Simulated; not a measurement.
# Monolayer GeI2: simulated STM

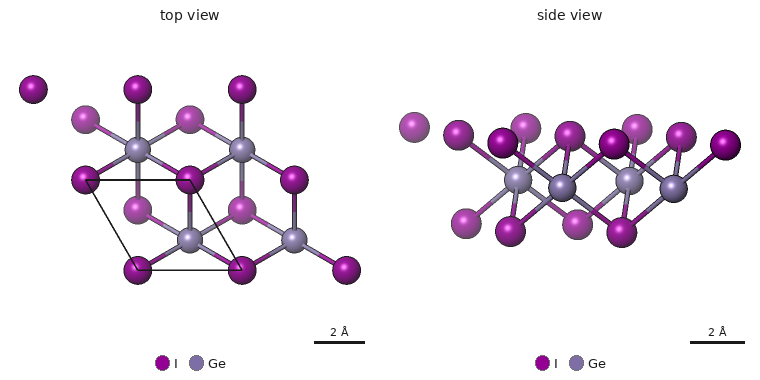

The relaxed structure from above and from the side.

All numbers here come from DFT PBE+D3(BJ), scalar-relativistic, plane waves, PAW. Cutoff 420 eV, 24 × 24 k-points, Gaussian smearing 0.05 eV, dipole correction. No spin polarisation. Spin–orbit coupling is left out; with I it can shift levels and gaps. The run couldn't confirm all of its levels under its output density. The run warns that the functional's potential is rough in the thin density of the vacuum, where the tip is; weak contrasts and barriers may feel it.

Model: Tersoff–Hamann, s-wave tip, no tip–sample forces. Zero bias is put in the middle of the gap by convention. Bias windows are sharp sums over the levels of the k mesh.

```
CELL_PARAMETERS angstrom
4.21755 0.00000 0.00000
-2.10878 3.65251 0.00000
0.00000 0.00000 23.52122
ATOMIC_POSITIONS crystal
I 0.33333 0.66667 0.42515
Ge 0.66667 0.33333 0.50000
I 0.00000 0.00000 0.57485
```

Part 1: One image

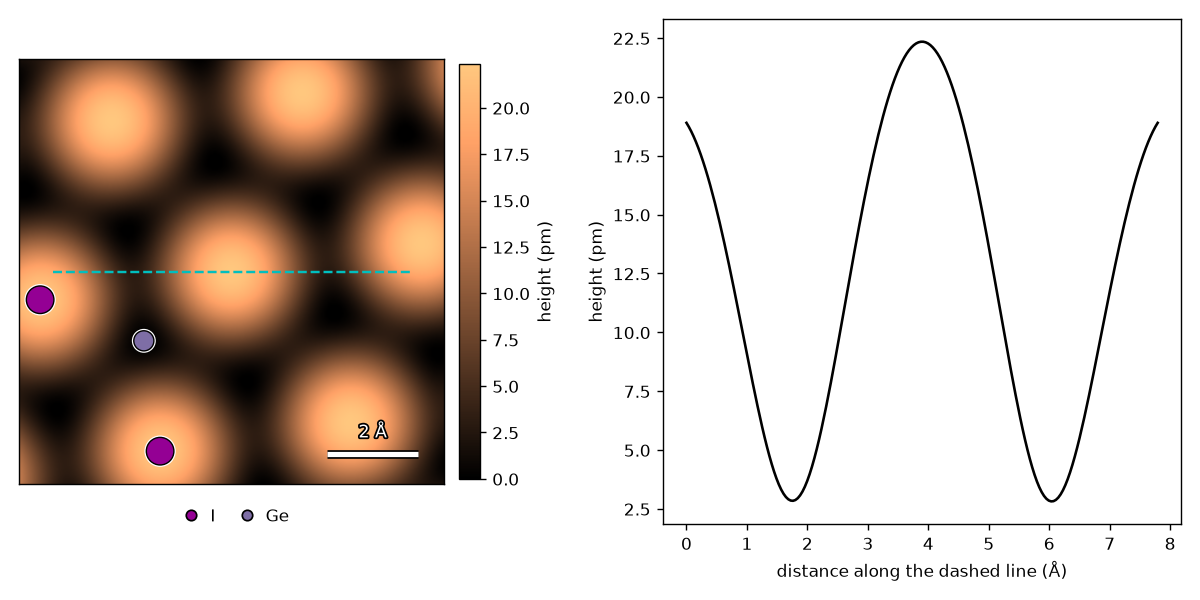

Constant-current image at a set point of 8.4 × 10⁻⁷ e/Å³ of this surface, sample bias −3.05 V. The atoms seen from above are drawn over one corner (deeper ones smaller). The right panel is the profile along the dashed line.

Question: What lies under the maxima and minima of this image?

Answer: The brightest spots lie over the top I atoms; the darkest points are over the sites above the Ge atoms 1.8 Å below the top plane. The corrugation is 22 pm at a mean tip height of 5.0 Å.

Part 2: Approach curves

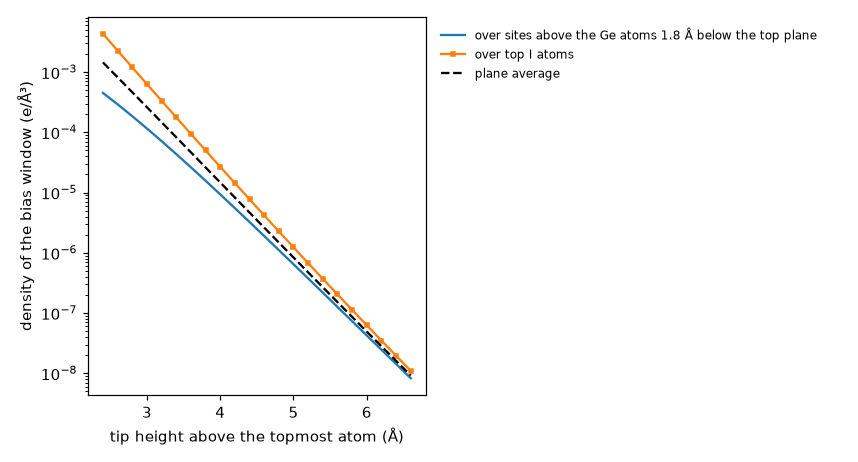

Approach curves over this surface at a sample bias of −3.05 V.

Question: Estimate the decay constant and the apparent barrier, and compare with the vacuum level, which the run puts 4.73 eV above zero bias.

Answer: Near 4 Å the plane average falls as exp(−2.88 z/Å), a factor of 18 per ångström, which gives an apparent barrier of 7.9 eV (0.952 eV Å² times the slope squared). The highest filled states lie 5.80 eV under the vacuum level. The apparent barrier is above 5.80 eV. At 4 Å the 0.22 eV of states nearest the highest filled state carry 13 % of the density, so deeper states, or ones away from the zone centre, set the barrier.

Part 3: States by depth

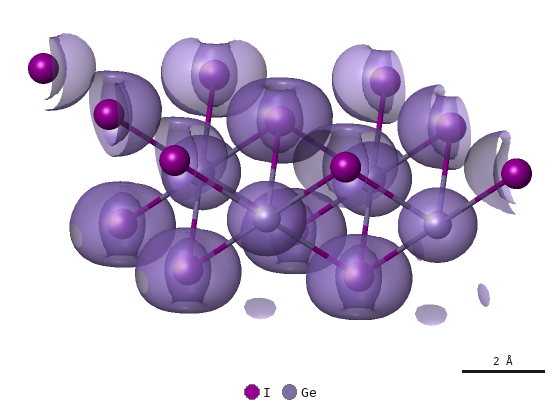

Density of all states between −1.65 and −1.30 eV (zero: the middle of the gap) of this surface: purple isosurface at 2.1 × 10⁻² e/Å³, seen from the side, tilted.

The picture shows the smooth PAW orbitals' density alone; the shares below count all of it.

Question: Where in the slab do these states sit?

Answer: The window holds 0.97 states per cell. Shares by plane (space cut midway between planes), top to bottom: I 40 %, Ge 21 %, I 40 %; the outer planes' shares include the vacuum, and density in a gap between layers is shared out between the planes on either side.

Part 4: Bias series

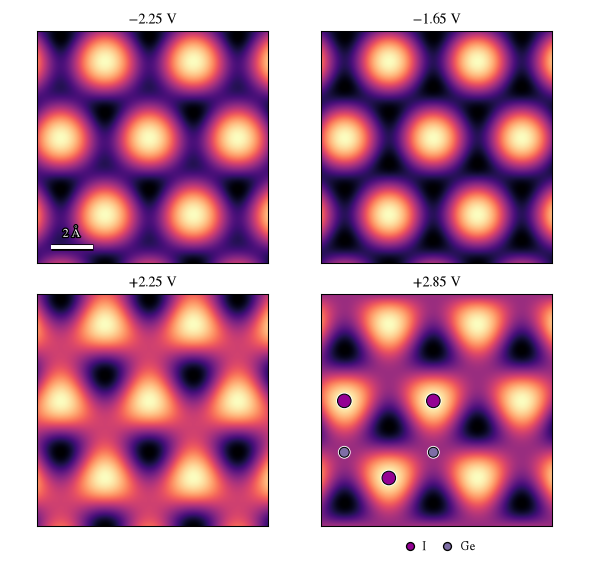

Constant-current images of this surface at 4 sample biases, each on its own colour scale; the last has the atoms seen from above drawn over one corner (deeper ones smaller).

Question: How do the images change with bias?

Answer:
| bias | set point (e/Å³) | corrugation | brightest over |
| --- | --- | --- | --- |
| −2.25 V | 1.4 × 10⁻⁶ | 30 pm | top I atoms |
| −1.65 V | 8.7 × 10⁻⁷ | 28 pm | top I atoms |
| +2.25 V | 2.5 × 10⁻⁵ | 17 pm | top I atoms |
| +2.85 V | 5.4 × 10⁻⁵ | 19 pm | top I atoms |

On its k mesh the sheet has a gap of 2.15 eV, inside which this model gives no current; semilocal functionals usually make such gaps too small.

Time and hardware: 3 timed runs behind this (inputs of 3 atoms) needed 19 s to 1.9 min of wall time each, on one thread of Arm Neoverse V2. Among them: PBE+D3(BJ) relaxation, 19 s. Launch command: `dft run input.yaml --threads 1 --pin off --max-ram 2211MiB --backend cpu --events-out ev --progress --plain --runs-dir out`. The hosts were shared, and the program was a development build.
